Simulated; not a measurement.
# SnAs: vibrational heat capacity

SnAs (space group Fm3̄m, No. 225); a = 5.748 Å. The phonons behind the curve were computed with r²SCAN by linear response on a 4 × 4 × 4 mesh of wavevectors, at the computed lattice constants.

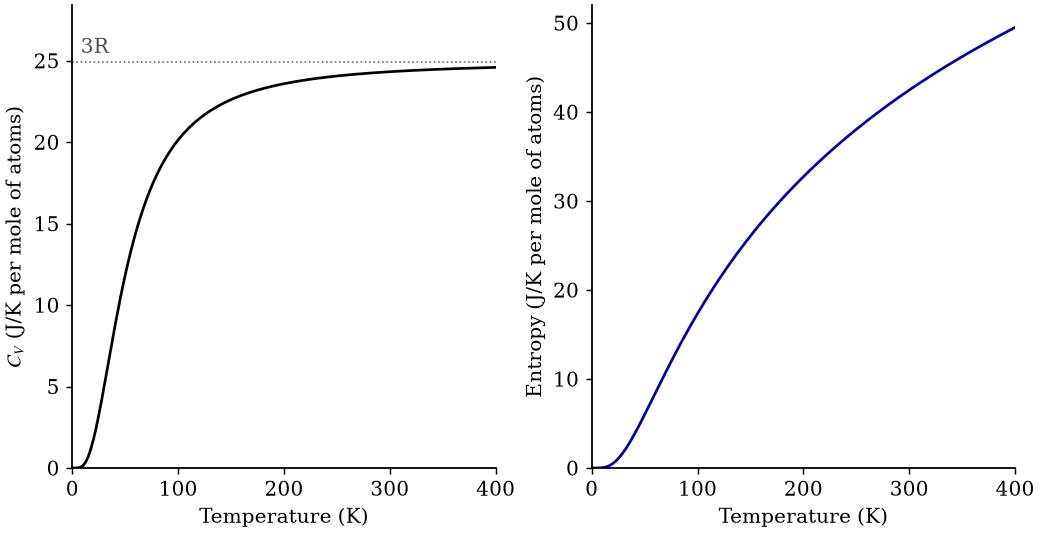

At 300 K the heat capacity is 24.3 J/K per mole of atoms, 98 % of the classical 3R = 24.9. It passes half of the classical value at 52 K. The highest phonon frequency is 159 cm⁻¹, which corresponds to 229 K: far below that temperature the stiffest modes are hardly excited. The vibrational entropy at 300 K is 42.5 J/K per mole of atoms. All of this is harmonic, at constant volume.

Cost of the run (DFPT phonons, r2SCAN, SnAs, 2 atoms, k-mesh 12×12×12, cutoff 500 eV, q-mesh 4×4×4): 27 min of wall time on 4 threads of Intel Xeon Platinum 8488C (Sapphire Rapids), shared host.
